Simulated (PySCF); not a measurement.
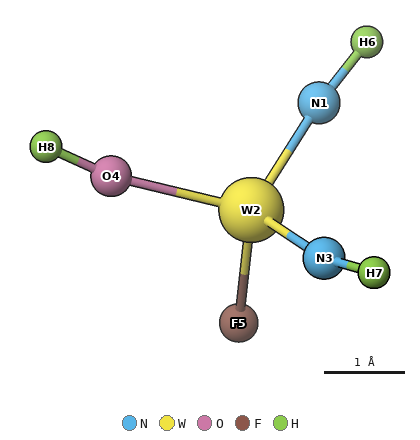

The structure (ball-and-stick view, seen at a tilt; atoms are numbered from 1 in the order of the input). Sticks mark near contacts.

**Property calculation, with input and output: WN₂H₃OF**

System: WN₂H₃OF, SMILES [NH]=[W](=[NH])([OH])[F].
Method: CAM-B3LYP/def2-TZVP, RKS, core potentials def2-svp (PySCF 2.14.0).

The geometry comes from this level: GFN2-xTB.

Input (input.py):
```python
from pyscf import gto, dft

system = gto.M(
    atom=[
    ('N', (-1.077590, 1.231660, 0.515100)),
    ('W', (0.042630, 0.093530, -0.295410)),
    ('N', (1.638580, 0.056460, 0.515690)),
    ('O', (-0.698590, -1.611620, -0.503010)),
    ('F', (0.306160, 0.704110, -2.087160)),
    ('H', (-1.575700, 1.881190, 1.125200)),
    ('H', (2.455340, 0.132760, 1.123980)),
    ('H', (-1.090840, -2.488090, -0.394390)),
],
    max_memory=1860,
    ecp={'W': 'def2-svp'},
    verbose=4,
    basis='def2-tzvp',
    spin=0,
)

mf = dft.RKS(system, xc='cam-b3lyp')
mf.conv_tol = 1e-10
mf.grids.level = 1
mf.kernel()
if not mf.converged:
    mf = mf.newton().run(mf.mo_coeff, mf.mo_occ)

energy = mf.e_tot
print(f'total energy: {energy:.8f} hartree')
mf.analyze()
quad = mf.quad_moment()
```

Run on 1 thread of Arm Neoverse V1, 24 GiB of memory available, shared host.

Run as:
```bash
OMP_NUM_THREADS=1 python input.py
```

The program's output:
```
PySCF version 2.14.0

[INPUT] num. atoms = 8
[INPUT] num. electrons = 48
[INPUT] charge = 0
[INPUT] spin (= nelec alpha-beta = 2S) = 0
[INPUT] symmetry False subgroup None
[INPUT] Mole.unit = angstrom
[INPUT] Symbol           X                Y                Z      unit          X                Y                Z       unit  Magmom
[INPUT]  1 N     -1.077590000000   1.231660000000   0.515100000000 AA   -2.036349974570   2.327500078582   0.973397926763 Bohr   0.0
[INPUT]  2 W      0.042630000000   0.093530000000  -0.295410000000 AA    0.080559024690   0.176746084431  -0.558243994458 Bohr   0.0
[INPUT]  3 N      1.638580000000   0.056460000000   0.515690000000 AA    3.096467433190   0.106693936993   0.974512865177 Bohr   0.0
[INPUT]  4 O     -0.698590000000  -1.611620000000  -0.503010000000 AA   -1.320143773360  -3.045520416872  -0.950551137917 Bohr   0.0
[INPUT]  5 F      0.306160000000   0.704110000000  -2.087160000000 AA    0.578558550297   1.330575061568  -3.944160778147 Bohr   0.0
[INPUT]  6 H     -1.575700000000   1.881190000000   1.125200000000 AA   -2.977641454477   3.554933888271   2.126319835361 Bohr   0.0
[INPUT]  7 H      2.455340000000   0.132760000000   1.123980000000 AA    4.639920142690   0.250880040297   2.124014369489 Bohr   0.0
[INPUT]  8 H     -1.090840000000  -2.488090000000  -0.394390000000 AA   -2.061388845721  -4.701808673269  -0.745289086267 Bohr   0.0

nuclear repulsion = 217.383466043605
number of shells = 70
number of NR pGTOs = 274
number of NR cGTOs = 182
basis = def2-tzvp
ecp = {'W': 'def2-svp'}

******** <class 'pyscf.dft.rks.RKS'> ********
method = RKS
initial guess = minao
damping factor = 0
level_shift factor = 0
DIIS = <class 'pyscf.scf.diis.CDIIS'>
diis_start_cycle = 1
diis_space = 8
diis_damp = 0
SCF conv_tol = 1e-10
SCF conv_tol_grad = None
SCF max_cycles = 50
direct_scf = True
direct_scf_tol = 1e-13
XC library pyscf.dft.libxc version 7.0.0
    S. Lehtola, C. Steigemann, M. J.T. Oliveira, and M. A.L. Marques.,  SoftwareX 7, 1–5 (2018)
XC functionals = cam-b3lyp
    T. Yanai, D. P. Tew, and N. C. Handy.,  Chem. Phys. Lett. 393, 51 (2004)
radial grids:
    Treutler-Ahlrichs [JCP 102, 346 (1995); DOI:10.1063/1.469408] (M4) radial grids

becke partition: Becke, JCP 88, 2547 (1988); DOI:10.1063/1.454033
pruning grids: <function nwchem_prune>
grids dens level: 1
symmetrized grids: False
atomic radii adjust function: <function treutler_atomic_radii_adjust>
small_rho_cutoff = 0
Set gradient conv threshold to 1e-05
Initial guess from minao.
tot grids = 37072
init E= -331.835694367727
  HOMO = -0.454934632122164  LUMO = -0.203050342475063  gap/eV = 6.85412
cycle= 1 E= -353.137435690863  delta_E= -21.3  |g|= 1.55  |ddm|= 10.6
  HOMO = -0.20471851257436  LUMO = -0.0902420929652656  gap/eV = 3.11506
cycle= 2 E= -351.322409036801  delta_E= 1.82  |g|= 3.49  |ddm|= 2.68
  HOMO = -0.288530753880679  LUMO = 0.0315005714342182  gap/eV = 8.70850
cycle= 3 E= -353.536507680202  delta_E= -2.21  |g|= 0.508  |ddm|= 1.99
  HOMO = -0.307291872661171  LUMO = -0.0310026916504995  gap/eV = 7.51821
cycle= 4 E= -353.581413332588  delta_E= -0.0449  |g|= 0.199  |ddm|= 0.382
  HOMO = -0.326561262406099  LUMO = -0.0254419707712259  gap/eV = 8.19387
cycle= 5 E= -353.588178572719  delta_E= -0.00677  |g|= 0.0659  |ddm|= 0.112
  HOMO = -0.317680473647453  LUMO = -0.0168882606598224  gap/eV = 8.18497
cycle= 6 E= -353.589073177152  delta_E= -0.000895  |g|= 0.0042  |ddm|= 0.0412
  HOMO = -0.31818362726408  LUMO = -0.0171905044748364  gap/eV = 8.19044
cycle= 7 E= -353.589078872663  delta_E= -5.7e-06  |g|= 0.00151  |ddm|= 0.00464
  HOMO = -0.318267748475087  LUMO = -0.0171915792625015  gap/eV = 8.19270
cycle= 8 E= -353.589079573847  delta_E= -7.01e-07  |g|= 0.000551  |ddm|= 0.00152
  HOMO = -0.318275321061915  LUMO = -0.0171981556028307  gap/eV = 8.19273
cycle= 9 E= -353.589079646987  delta_E= -7.31e-08  |g|= 0.000534  |ddm|= 0.000677
  HOMO = -0.31828483355476  LUMO = -0.0172017010342955  gap/eV = 8.19289
cycle= 10 E= -353.589079721653  delta_E= -7.47e-08  |g|= 0.00012  |ddm|= 0.000393
  HOMO = -0.318290185660334  LUMO = -0.0171953832512877  gap/eV = 8.19321
cycle= 11 E= -353.589079727087  delta_E= -5.43e-09  |g|= 7.42e-05  |ddm|= 0.000136
  HOMO = -0.318290029841673  LUMO = -0.0171914202640266  gap/eV = 8.19331
cycle= 12 E= -353.589079728631  delta_E= -1.54e-09  |g|= 2.24e-05  |ddm|= 6.01e-05
  HOMO = -0.318290814525781  LUMO = -0.0171895706004968  gap/eV = 8.19338
cycle= 13 E= -353.589079728951  delta_E= -3.19e-10  |g|= 6.64e-06  |ddm|= 4.42e-05
  HOMO = -0.318290859854592  LUMO = -0.0171903675567329  gap/eV = 8.19336
cycle= 14 E= -353.58907972896  delta_E= -9.32e-12  |g|= 3.48e-06  |ddm|= 6.57e-06
  HOMO = -0.318290955206116  LUMO = -0.0171895207956076  gap/eV = 8.19339
```

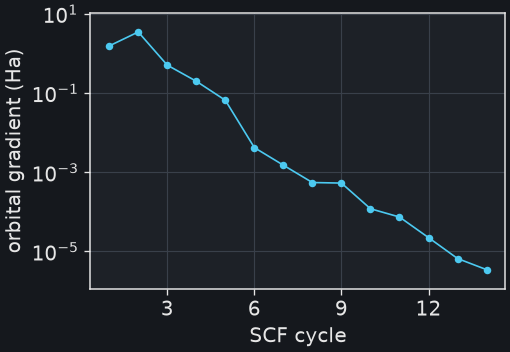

Convergence of the self-consistent field: orbital gradient against the SCF cycle. The residual comes down, with one marked jump up, by a factor of about 2.5, at step 2.

```
Extra cycle  E= -353.589079728955  delta_E= 5.34e-12  |g|= 7.07e-06  |ddm|= 6.7e-06
converged SCF energy = -353.589079728955
total energy: -353.58907973 hartree
**** SCF Summaries ****
Total Energy =                        -353.589079728954516
Nuclear Repulsion Energy =             217.383466043604955
One-electron Energy =                 -939.760189731202559
Two-electron Energy =                  368.787643958643059
Two-electron Coulomb Energy =          410.121860494946077
DFT Exchange-Correlation Energy =      -41.334216536302996
HOMO-LUMO gap [eV] =                     8.193387362920058
**** MO energy ****
MO #1   energy= -24.7365380890856  occ= 2
MO #2   energy= -19.2352782647778  occ= 2
MO #3   energy= -14.3849725603826  occ= 2
MO #4   energy= -14.3848951003025  occ= 2
MO #5   energy= -3.14964229531073  occ= 2
MO #6   energy= -1.79122825481023  occ= 2
MO #7   energy= -1.78893242287721  occ= 2
MO #8   energy= -1.787117550731    occ= 2
MO #9   energy= -1.22202253848046  occ= 2
MO #10  energy= -1.08503022730535  occ= 2
MO #11  energy= -0.864808022211403 occ= 2
MO #12  energy= -0.853354939615889 occ= 2
MO #13  energy= -0.634422180084663 occ= 2
MO #14  energy= -0.549332036225447 occ= 2
MO #15  energy= -0.541900209195402 occ= 2
MO #16  energy= -0.534068336942777 occ= 2
MO #17  energy= -0.505242024082602 occ= 2
MO #18  energy= -0.498746778419714 occ= 2
MO #19  energy= -0.451638123254402 occ= 2
MO #20  energy= -0.443863184340665 occ= 2
MO #21  energy= -0.38450554275198  occ= 2
MO #22  energy= -0.364016373638512 occ= 2
MO #23  energy= -0.348171362530857 occ= 2
MO #24  energy= -0.318290955206116 occ= 2
MO #25  energy= -0.0171895207956076 occ= 0
MO #26  energy= 0.011021008375122  occ= 0
MO #27  energy= 0.0207136864742055 occ= 0
MO #28  energy= 0.0289561202540151 occ= 0
MO #29  energy= 0.0458895557931629 occ= 0
MO #30  energy= 0.0467555253180032 occ= 0
MO #31  energy= 0.0924721759761653 occ= 0
MO #32  energy= 0.104132203454355  occ= 0
MO #33  energy= 0.126446874009055  occ= 0
MO #34  energy= 0.171353119005371  occ= 0
MO #35  energy= 0.193134365393821  occ= 0
MO #36  energy= 0.19406196461041   occ= 0
MO #37  energy= 0.271101283300444  occ= 0
MO #38  energy= 0.278443537805558  occ= 0
MO #39  energy= 0.280367857832532  occ= 0
MO #40  energy= 0.286110235648978  occ= 0
MO #41  energy= 0.30258241679407   occ= 0
MO #42  energy= 0.309567885404677  occ= 0
MO #43  energy= 0.476186973018218  occ= 0
MO #44  energy= 0.479724355541647  occ= 0
MO #45  energy= 0.492389625314988  occ= 0
MO #46  energy= 0.495851848743523  occ= 0
MO #47  energy= 0.506961562457405  occ= 0
MO #48  energy= 0.507484040475739  occ= 0
MO #49  energy= 0.523586552461498  occ= 0
MO #50  energy= 0.54499582837802   occ= 0
MO #51  energy= 0.568547855187434  occ= 0
MO #52  energy= 0.569749330890035  occ= 0
MO #53  energy= 0.577622234124929  occ= 0
MO #54  energy= 0.608719044844643  occ= 0
MO #55  energy= 0.63239571899194   occ= 0
MO #56  energy= 0.639774439595169  occ= 0
MO #57  energy= 0.683029868887928  occ= 0
MO #58  energy= 0.712786999327207  occ= 0
MO #59  energy= 0.784055099785769  occ= 0
MO #60  energy= 0.789687007596651  occ= 0
MO #61  energy= 0.918611565221057  occ= 0
MO #62  energy= 0.921747615330469  occ= 0
MO #63  energy= 0.95149395847936   occ= 0
MO #64  energy= 0.957958173169131  occ= 0
MO #65  energy= 0.976027151474569  occ= 0
MO #66  energy= 1.00144753861708   occ= 0
MO #67  energy= 1.02402238732821   occ= 0
MO #68  energy= 1.0653453226967    occ= 0
MO #69  energy= 1.09005224367444   occ= 0
MO #70  energy= 1.09667058088772   occ= 0
MO #71  energy= 1.11909677204111   occ= 0
MO #72  energy= 1.12637071127149   occ= 0
MO #73  energy= 1.1638341809693    occ= 0
MO #74  energy= 1.21505602237807   occ= 0
MO #75  energy= 1.22446876302522   occ= 0
MO #76  energy= 1.2469463423127    occ= 0
MO #77  energy= 1.31564550690689   occ= 0
MO #78  energy= 1.37113197278026   occ= 0
MO #79  energy= 1.40065611262432   occ= 0
MO #80  energy= 1.42407822548917   occ= 0
MO #81  energy= 1.46026568061827   occ= 0
MO #82  energy= 1.54194655418004   occ= 0
MO #83  energy= 1.55620941141114   occ= 0
MO #84  energy= 1.5712083109754    occ= 0
MO #85  energy= 1.58239855089728   occ= 0
MO #86  energy= 1.59554315744261   occ= 0
MO #87  energy= 1.60694783425063   occ= 0
MO #88  energy= 1.6277355408508    occ= 0
MO #89  energy= 1.66960292623395   occ= 0
MO #90  energy= 1.74618483681028   occ= 0
MO #91  energy= 1.75198128755776   occ= 0
MO #92  energy= 1.86841149091486   occ= 0
MO #93  energy= 2.05651437214298   occ= 0
MO #94  energy= 2.06658113723507   occ= 0
MO #95  energy= 2.14255801283477   occ= 0
MO #96  energy= 2.15956760466012   occ= 0
MO #97  energy= 2.17972288249684   occ= 0
MO #98  energy= 2.19294095285811   occ= 0
MO #99  energy= 2.20397755668381   occ= 0
MO #100 energy= 2.20845019794445   occ= 0
MO #101 energy= 2.27470039207874   occ= 0
MO #102 energy= 2.27890327444236   occ= 0
MO #103 energy= 2.29211008779198   occ= 0
MO #104 energy= 2.29712255698668   occ= 0
MO #105 energy= 2.34729806773496   occ= 0
MO #106 energy= 2.35893936484229   occ= 0
MO #107 energy= 2.38360212759809   occ= 0
MO #108 energy= 2.38684418624646   occ= 0
MO #109 energy= 2.59929375522398   occ= 0
MO #110 energy= 2.61869074056933   occ= 0
MO #111 energy= 2.66585077814562   occ= 0
MO #112 energy= 2.69092259780817   occ= 0
MO #113 energy= 2.731379451883     occ= 0
MO #114 energy= 2.73789065595022   occ= 0
MO #115 energy= 2.81907691243095   occ= 0
MO #116 energy= 3.04170861924394   occ= 0
MO #117 energy= 3.19636167517074   occ= 0
MO #118 energy= 3.34705645671555   occ= 0
MO #119 energy= 3.36015900208798   occ= 0
MO #120 energy= 3.43777213406163   occ= 0
MO #121 energy= 3.47000825411667   occ= 0
MO #122 energy= 3.55201702540919   occ= 0
MO #123 energy= 3.63350127721133   occ= 0
MO #124 energy= 3.84941435582312   occ= 0
MO #125 energy= 3.95599883059102   occ= 0
MO #126 energy= 3.96838295963159   occ= 0
MO #127 energy= 3.97284339826852   occ= 0
MO #128 energy= 3.9771779685856    occ= 0
MO #129 energy= 3.98406451972352   occ= 0
MO #130 energy= 3.98588916127666   occ= 0
MO #131 energy= 4.02984892596383   occ= 0
MO #132 energy= 4.03588657918851   occ= 0
MO #133 energy= 4.09327189336017   occ= 0
MO #134 energy= 4.38773884147228   occ= 0
MO #135 energy= 4.40545854179444   occ= 0
MO #136 energy= 4.46047326257449   occ= 0
MO #137 energy= 4.5156071326651    occ= 0
MO #138 energy= 4.57280146224067   occ= 0
MO #139 energy= 4.59110690706675   occ= 0
MO #140 energy= 4.62843374541344   occ= 0
MO #141 energy= 4.63708941727634   occ= 0
MO #142 energy= 4.80495014213818   occ= 0
MO #143 energy= 4.84022981916095   occ= 0
MO #144 energy= 4.85155451468757   occ= 0
MO #145 energy= 4.94916398182983   occ= 0
MO #146 energy= 5.06801766234991   occ= 0
MO #147 energy= 5.09284903337861   occ= 0
MO #148 energy= 5.15055292528169   occ= 0
MO #149 energy= 5.15702223568379   occ= 0
MO #150 energy= 5.17063720683374   occ= 0
MO #151 energy= 5.17422202423386   occ= 0
MO #152 energy= 5.47838845439861   occ= 0
MO #153 energy= 5.50418676698283   occ= 0
MO #154 energy= 5.5366929358217    occ= 0
MO #155 energy= 5.58467800824456   occ= 0
MO #156 energy= 6.28433303077485   occ= 0
MO #157 energy= 6.28887898953524   occ= 0
MO #158 energy= 6.39900705079744   occ= 0
MO #159 energy= 6.57056857511712   occ= 0
MO #160 energy= 6.59713909340288   occ= 0
MO #161 energy= 6.94368926461209   occ= 0
MO #162 energy= 6.94735759884783   occ= 0
MO #163 energy= 6.9527597652814    occ= 0
MO #164 energy= 6.95610179741038   occ= 0
MO #165 energy= 6.96799008999585   occ= 0
MO #166 energy= 6.97013859264817   occ= 0
MO #167 energy= 6.97878283945502   occ= 0
MO #168 energy= 7.1252206180278    occ= 0
MO #169 energy= 8.35347233760947   occ= 0
MO #170 energy= 8.35613476077924   occ= 0
MO #171 energy= 8.49737052945088   occ= 0
MO #172 energy= 8.50239883498588   occ= 0
MO #173 energy= 8.8003176658747    occ= 0
MO #174 energy= 31.7110884185492   occ= 0
MO #175 energy= 31.9034293203637   occ= 0
MO #176 energy= 41.4396732376497   occ= 0
MO #177 energy= 43.4044888637475   occ= 0
MO #178 energy= 43.5688024855068   occ= 0
MO #179 energy= 43.7326949896454   occ= 0
MO #180 energy= 56.8019331245607   occ= 0
MO #181 energy= 70.2814002163604   occ= 0
MO #182 energy= 581.954342512983   occ= 0

WARN: Weak orthogonality for localized orbitals 1.5706315556374169e-09

 ** Mulliken pop on meta-lowdin orthogonal AOs  **
 ** Mulliken pop  **
pop of  0 N 1s            1.99948
pop of  0 N 2s            1.59695
pop of  0 N 3s            0.03131
pop of  0 N 4s            0.00684
pop of  0 N 5s            0.00097
pop of  0 N 2px           1.56849
pop of  0 N 2py           1.49937
pop of  0 N 2pz           1.56247
pop of  0 N 3px           0.04748
pop of  0 N 3py           0.05264
pop of  0 N 3pz           0.04915
pop of  0 N 4px           0.00553
pop of  0 N 4py           0.00682
pop of  0 N 4pz           0.00507
pop of  0 N 3dxy          0.01961
pop of  0 N 3dyz          0.01455
pop of  0 N 3dz^2         0.01219
pop of  0 N 3dxz          0.01510
pop of  0 N 3dx2-y2       0.01783
pop of  0 N 4dxy          0.01225
pop of  0 N 4dyz          0.00876
pop of  0 N 4dz^2         0.00669
pop of  0 N 4dxz          0.00872
pop of  0 N 4dx2-y2       0.00893
pop of  0 N 4f-3          0.00165
pop of  0 N 4f-2          0.00279
pop of  0 N 4f-1          0.00132
pop of  0 N 4f+0          0.00109
pop of  0 N 4f+1          0.00121
pop of  0 N 4f+2          0.00126
pop of  0 N 4f+3          0.00178
pop of  1 W 5s            1.85237
pop of  1 W 6s            0.38109
pop of  1 W 7s            0.01396
pop of  1 W 8s            0.01874
pop of  1 W 9s            0.00149
pop of  1 W 10s           0.04945
pop of  1 W 5px           0.03942
pop of  1 W 5py           0.04578
pop of  1 W 5pz           0.04223
pop of  1 W 6px           0.35096
pop of  1 W 6py           0.35083
pop of  1 W 6pz           0.34474
pop of  1 W 7px           1.34108
pop of  1 W 7py           1.39433
pop of  1 W 7pz           1.43718
pop of  1 W 8px           0.07698
pop of  1 W 8py           0.07772
pop of  1 W 8pz           0.06195
pop of  1 W 5dxy          0.21943
pop of  1 W 5dyz          0.26448
pop of  1 W 5dz^2         0.24033
pop of  1 W 5dxz          0.20828
pop of  1 W 5dx2-y2       0.17783
pop of  1 W 6dxy          0.00375
pop of  1 W 6dyz          0.00372
pop of  1 W 6dz^2         0.00330
pop of  1 W 6dxz          0.13762
pop of  1 W 6dx2-y2       0.14121
pop of  1 W 7dxy          0.11833
pop of  1 W 7dyz          0.14585
pop of  1 W 7dz^2         0.12540
pop of  1 W 7dxz          0.00602
pop of  1 W 7dx2-y2       0.00558
pop of  1 W 5f-3          0.00367
pop of  1 W 5f-2          0.00239
pop of  1 W 5f-1          0.00475
pop of  1 W 5f+0          0.00439
pop of  1 W 5f+1          0.00360
pop of  1 W 5f+2          0.00251
pop of  1 W 5f+3          0.00621
pop of  2 N 1s            1.99947
pop of  2 N 2s            1.59499
pop of  2 N 3s            0.03055
pop of  2 N 4s            0.00657
pop of  2 N 5s            0.00097
pop of  2 N 2px           1.42545
pop of  2 N 2py           1.64032
pop of  2 N 2pz           1.56098
pop of  2 N 3px           0.05922
pop of  2 N 3py           0.03832
pop of  2 N 3pz           0.04949
pop of  2 N 4px           0.01016
pop of  2 N 4py           0.00186
pop of  2 N 4pz           0.00488
pop of  2 N 3dxy          0.01851
pop of  2 N 3dyz          0.00481
pop of  2 N 3dz^2         0.01210
pop of  2 N 3dxz          0.02494
pop of  2 N 3dx2-y2       0.01970
pop of  2 N 4dxy          0.00933
pop of  2 N 4dyz          0.00274
pop of  2 N 4dz^2         0.00665
pop of  2 N 4dxz          0.01487
pop of  2 N 4dx2-y2       0.01235
pop of  2 N 4f-3          0.00170
pop of  2 N 4f-2          0.00134
pop of  2 N 4f-1          0.00009
pop of  2 N 4f+0          0.00111
pop of  2 N 4f+1          0.00238
pop of  2 N 4f+2          0.00284
pop of  2 N 4f+3          0.00186
pop of  3 O 1s            1.99980
pop of  3 O 2s            1.69713
pop of  3 O 3s            0.01934
pop of  3 O 4s            0.00762
pop of  3 O 5s            0.00028
pop of  3 O 2px           1.86297
pop of  3 O 2py           1.58336
pop of  3 O 2pz           1.87683
pop of  3 O 3px           0.02474
pop of  3 O 3py           0.06615
pop of  3 O 3pz           0.01558
pop of  3 O 4px           0.00169
pop of  3 O 4py           0.00620
pop of  3 O 4pz           0.00103
pop of  3 O 3dxy          0.00971
pop of  3 O 3dyz          0.00630
pop of  3 O 3dz^2         0.00409
pop of  3 O 3dxz          0.00176
pop of  3 O 3dx2-y2       0.00990
pop of  3 O 4dxy          0.00457
pop of  3 O 4dyz          0.00301
pop of  3 O 4dz^2         0.00192
pop of  3 O 4dxz          0.00081
pop of  3 O 4dx2-y2       0.00468
pop of  3 O 4f-3          0.00094
pop of  3 O 4f-2          0.00040
pop of  3 O 4f-1          0.00061
pop of  3 O 4f+0          0.00036
pop of  3 O 4f+1          0.00016
pop of  3 O 4f+2          0.00035
pop of  3 O 4f+3          0.00117
pop of  4 F 1s            1.99990
pop of  4 F 2s            1.94993
pop of  4 F 3s            0.02062
pop of  4 F 4s            0.01136
pop of  4 F 5s            0.00031
pop of  4 F 2px           1.95825
pop of  4 F 2py           1.94228
pop of  4 F 2pz           1.84172
pop of  4 F 3px           0.01110
pop of  4 F 3py           0.01301
pop of  4 F 3pz           0.04086
pop of  4 F 4px           0.00054
pop of  4 F 4py           0.00086
pop of  4 F 4pz           0.00449
pop of  4 F 3dxy          0.00080
pop of  4 F 3dyz          0.00577
pop of  4 F 3dz^2         0.00742
pop of  4 F 3dxz          0.00517
pop of  4 F 3dx2-y2       0.00081
pop of  4 F 4dxy          0.00033
pop of  4 F 4dyz          0.00235
pop of  4 F 4dz^2         0.00301
pop of  4 F 4dxz          0.00211
pop of  4 F 4dx2-y2       0.00033
pop of  4 F 4f-3          0.00001
pop of  4 F 4f-2          0.00007
pop of  4 F 4f-1          0.00017
pop of  4 F 4f+0          0.00018
pop of  4 F 4f+1          0.00017
pop of  4 F 4f+2          0.00007
pop of  4 F 4f+3          0.00001
pop of  5 H 1s            0.73642
pop of  5 H 2s            0.00801
pop of  5 H 3s            0.00419
pop of  5 H 2px           0.00084
pop of  5 H 2py           0.00096
pop of  5 H 2pz           0.00107
pop of  6 H 1s            0.73589
pop of  6 H 2s            0.00795
pop of  6 H 3s            0.00420
pop of  6 H 2px           0.00128
pop of  6 H 2py           0.00053
pop of  6 H 2pz           0.00106
pop of  7 H 1s            0.60247
pop of  7 H 2s            0.00899
pop of  7 H 3s            0.00678
pop of  7 H 2px           0.00156
pop of  7 H 2py           0.00151
pop of  7 H 2pz           0.00105
 ** Mulliken atomic charges  **
charge of    0N =     -1.56829
charge of    1W =      4.29105
charge of    2N =     -1.56055
charge of    3O =     -1.21347
charge of    4F =     -0.82398
charge of    5H =      0.24852
charge of    6H =      0.24908
charge of    7H =      0.37763
Dipole moment(X, Y, Z, Debye): -0.80576, -1.83085,  2.22813
Traceless quadrupole moment (Debye*A):
```

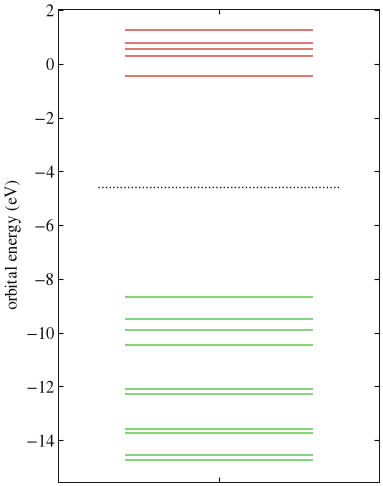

Orbital energies near the frontier; the dotted line parts filled from empty levels, and levels within 0.02 eV of each other stand side by side. Highest filled −8.66 eV, lowest empty −0.47 eV, 8.19 eV apart.

Key numbers:

| quantity | value |
| --- | --- |
| outcome | converged |
| total energy | −353.589080 hartree |
| basis functions | 182 |
| HOMO | −8.66 eV |
| LUMO | −0.47 eV |
| dipole moment | 2.99 D |
| wall time | 90 s |
| peak memory | 1.4 GiB |
